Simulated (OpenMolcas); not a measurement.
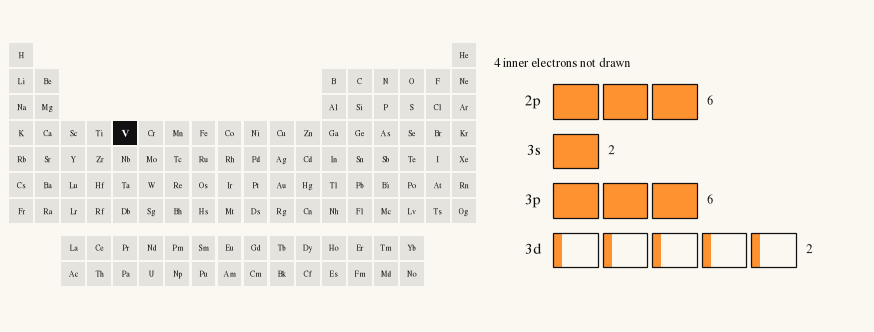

Figure 1. Left, the place of vanadium in the periodic table; right, the outer shells of the leading configuration of the lowest level: a box for each of the 2l + 1 orbitals, shaded by the share of the shell that is filled, with the electron count at the right.

## V³⁺: multiconfigurational calculation

V³⁺, among 6 point charges of −1.5 e at 2.02 Å, octahedron (Oh), whose field is part of the energies. Computed at this level: state-averaged SS-CASPT2, IPEA shift 0.25, imaginary shift 0.1 hartree, closed shells 3s 3p correlated, active space 2 electrons in the shell 3d, basis ANO-RCC-VDZP, DKH2 scalar Hamiltonian, spin-orbit coupling by RASSI with atomic mean-field integrals (OpenMolcas).

**Input**
```
&GATEWAY
Coord
1

V 0.0 0.0 0.0
Basis=ANO-RCC-VDZP
Group=XYZ
NoMove
AngMom=0.0 0.0 0.0
AMFI
XField
3 Angstrom 0
2.020000 0.000000 0.000000 -1.500000
0.000000 2.020000 0.000000 -1.500000
0.000000 0.000000 2.020000 -1.500000
&SEWARD
&RASSCF
FileOrb=start.orb
Symmetry=1
Spin=3
nActEl=2 0 0
Inactive=3 6
Ras2=5 0
CIRoot=10 10 1
SDav=10
CIMx=300
Iter=120 100
PrWF=0.3
OrbListing=Nothing
MaxOrb=0
>>> COPY $Project.JobIph JOB001
&RASSCF
FileOrb=start.orb
Symmetry=1
Spin=1
nActEl=2 0 0
Inactive=3 6
Ras2=5 0
CIRoot=15 15 1
SDav=15
CIMx=300
Iter=120 100
PrWF=0.3
OrbListing=Nothing
MaxOrb=0
>>> COPY $Project.JobIph JOB002
&RASSI
NrOfJobIphs=2 10 15
1 2 3 4 5 6 7 8 9 10
1 2 3 4 5 6 7 8 9 10 11 12 13 14 15
IphNames
JOB001
JOB002
EJob
SpinOrbit
DIPRint=1.0
SOCoupling=1000.0
Subsets=2
Property=9
'ANGMOM' 1 'ANGMOM' 2 'ANGMOM' 3 'MLTPL  1' 1 'MLTPL  1' 2 'MLTPL  1' 3
'AMFI' 1 'AMFI' 2 'AMFI' 3
SOProperty=3
'ANGMOM' 1 'ANGMOM' 2 'ANGMOM' 3
>>> COPY JOB001 $Project.JobIph
&CASPT2
Multistate=10 1 2 3 4 5 6 7 8 9 10
NoMult
Frozen=2 3
IPEA=0.25
Imaginary=0.1
MaxIter=60
WThr=0.0 0.3 0.05
PrWF=0.5
NoMix
>>> COPY JOB002 $Project.JobIph
&CASPT2
Multistate=15 1 2 3 4 5 6 7 8 9 10 11 12 13 14 15
NoMult
Frozen=2 3
IPEA=0.25
Imaginary=0.1
MaxIter=60
WThr=0.0 0.3 0.05
PrWF=0.5
NoMix
```

The file start.orb holds starting orbitals from an earlier step. A driver script formed the levels outside the program, from RASSI's spin-orbit matrix and the CASPT2 energies (for multi-state variants, the effective Hamiltonian), averaged over the components of each term or state. The log and the time are those of the CASPT2 step.

Command:
```bash
OMP_NUM_THREADS=1 MOLCAS_MEM=1689 MOLCAS_PROJECT=a pymolcas a.inp > a.log  # once for each step of the input, in one work folder
```

**The program's output (extracts)**
```
--- CASPT2 ---
Orbital specifications:
      -----------------------

      Symmetry species                           1   2
                                                ag  au
      Frozen orbitals                            2   3
      Inactive orbitals                          1   3
      Active orbitals                            5   0
      Secondary orbitals                         7  13
      Deleted orbitals                           0   0
      Number of basis functions                 15  19
Type of calculation                        SS-CASPT2
      Fock operator                              state-specific
      IPEA shift                                 0.25
      Real shift                                 0.00
      Imaginary shift                            0.10
      The input orbitals will be transformed to quasi-canonical
Reference energy:        -953.4654909249
      E2 (Non-variational):      -0.2092696247
      Shift correction:          -0.0000806716
      E2 (Variational):          -0.2093502964
      Total energy:            -953.6748412213
      Residual norm:              0.0000002626
      Reference weight:           0.96264
      Contributions to the CASPT2 correlation energy
      Active & Virtual Only:         -0.0036670360
      One Inactive Excited:          -0.0707822223
      Two Inactive Excited:          -0.1348203664
Reference energy:        -953.4654909249
      E2 (Non-variational):      -0.2092540640
      Shift correction:          -0.0000806411
      E2 (Variational):          -0.2093347051
      Total energy:            -953.6748256300
      Residual norm:              0.0000002643
      Reference weight:           0.96264
      Contributions to the CASPT2 correlation energy
      Active & Virtual Only:         -0.0036656676
      One Inactive Excited:          -0.0707723053
      Two Inactive Excited:          -0.1348160911
::    CASPT2 Root  1     Total energy:   -953.67484122
::    CASPT2 Root  2     Total energy:   -953.67482563
::    CASPT2 Root  3     Total energy:   -953.67528109
::    CASPT2 Root  4     Total energy:   -953.65957547
::    CASPT2 Root  5     Total energy:   -953.66073923
::    CASPT2 Root  6     Total energy:   -953.65923343
::    CASPT2 Root  7     Total energy:   -953.63794400
::    CASPT2 Root  8     Total energy:   -953.60029683
::    CASPT2 Root  9     Total energy:   -953.60026873
::    CASPT2 Root 10     Total energy:   -953.60028303
--- CASPT2 ---
Orbital specifications:
      -----------------------

      Symmetry species                           1   2
                                                ag  au
      Frozen orbitals                            2   3
      Inactive orbitals                          1   3
      Active orbitals                            5   0
      Secondary orbitals                         7  13
      Deleted orbitals                           0   0
      Number of basis functions                 15  19
Type of calculation                        SS-CASPT2
      Fock operator                              state-specific
      IPEA shift                                 0.25
      Real shift                                 0.00
      Imaginary shift                            0.10
      The input orbitals will be transformed to quasi-canonical
Reference energy:        -953.3992461715
      E2 (Non-variational):      -0.2225796639
      Shift correction:          -0.0001130340
      E2 (Variational):          -0.2226926980
      Total energy:            -953.6219388694
      Residual norm:              0.0000004855
      Reference weight:           0.95775
      Contributions to the CASPT2 correlation energy
      Active & Virtual Only:         -0.0087980492
      One Inactive Excited:          -0.0717299944
      Two Inactive Excited:          -0.1420516203
Reference energy:        -953.3992461715
      E2 (Non-variational):      -0.2224047774
      Shift correction:          -0.0001130583
      E2 (Variational):          -0.2225178358
      Total energy:            -953.6217640073
      Residual norm:              0.0000005544
      Reference weight:           0.95782
      Contributions to the CASPT2 correlation energy
      Active & Virtual Only:         -0.0087871181
      One Inactive Excited:          -0.0716403086
      Two Inactive Excited:          -0.1419773507
::    CASPT2 Root  1     Total energy:   -953.62193887
::    CASPT2 Root  2     Total energy:   -953.62176401
::    CASPT2 Root  3     Total energy:   -953.62241312
::    CASPT2 Root  4     Total energy:   -953.61636749
::    CASPT2 Root  5     Total energy:   -953.61630137
::    CASPT2 Root  6     Total energy:   -953.58267707
::    CASPT2 Root  7     Total energy:   -953.58267906
::    CASPT2 Root  8     Total energy:   -953.58262099
::    CASPT2 Root  9     Total energy:   -953.57000416
::    CASPT2 Root 10     Total energy:   -953.56999927
::    CASPT2 Root 11     Total energy:   -953.57003433
::    CASPT2 Root 12     Total energy:   -953.57454340
::    CASPT2 Root 13     Total energy:   -953.56355264
::    CASPT2 Root 14     Total energy:   -953.56354451
::    CASPT2 Root 15     Total energy:   -953.45819181
```

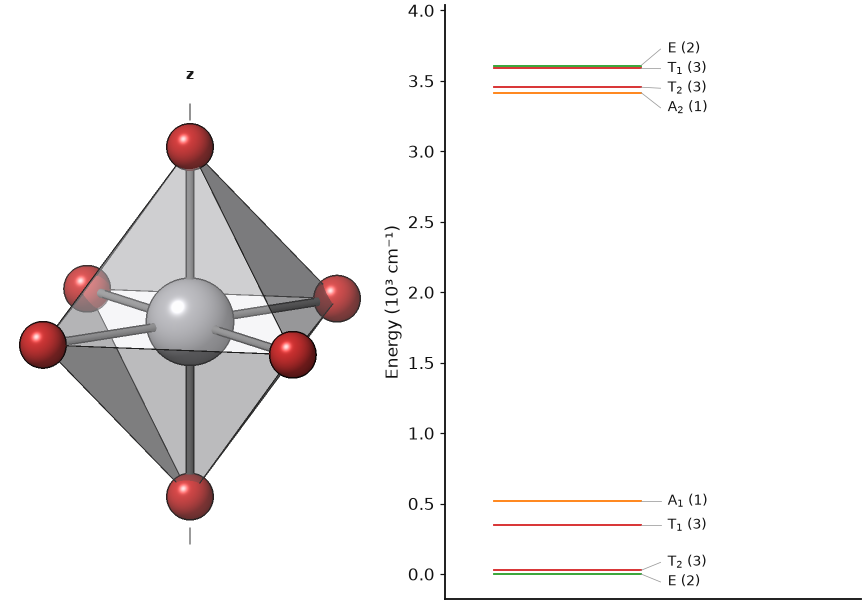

Figure 2. V³⁺ (3d²) among 6 point charges of −1.5 e at 2.02 Å, arranged as: octahedron (Oh), with its levels. Labels give the representation in O, Td, D4 or D3 as the site allows (double group for half-integer spin) where it could be assigned and, in brackets, the degeneracy; spin-free states, where drawn, share the zero of the spin-orbit levels. The ground level is E, doubly degenerate, 100 % from states of spin multiplicity 3. Its principal g values are all close to zero. The next level lies at 26 cm⁻¹ (T₂).

**Summary**

- outcome: converged; degenerate states are split by up to 330 cm⁻¹
- energy of the lowest spin-free term: −953.67498 hartree
- energy of the lowest spin-orbit level: −953.67590 hartree
- CASPT2 correlation energy: −0.2095 hartree
- largest spread among components of a term: 330.5 cm⁻¹
- lowest reference weight: 0.949
- hardware: 1 thread of Arm Neoverse V1, 24 GiB of memory available, shared host
- wall time: 1.9 s

**Remarks**

The components of ³T2, which symmetry makes degenerate, are split by 330 cm⁻¹ in CASPT2, and those of 2 more by over 50 cm⁻¹. This is an artefact; the levels of such states rest on averages and are uncertain by about as much. Limits: point charges lack covalency, field too small at true ligand charges.
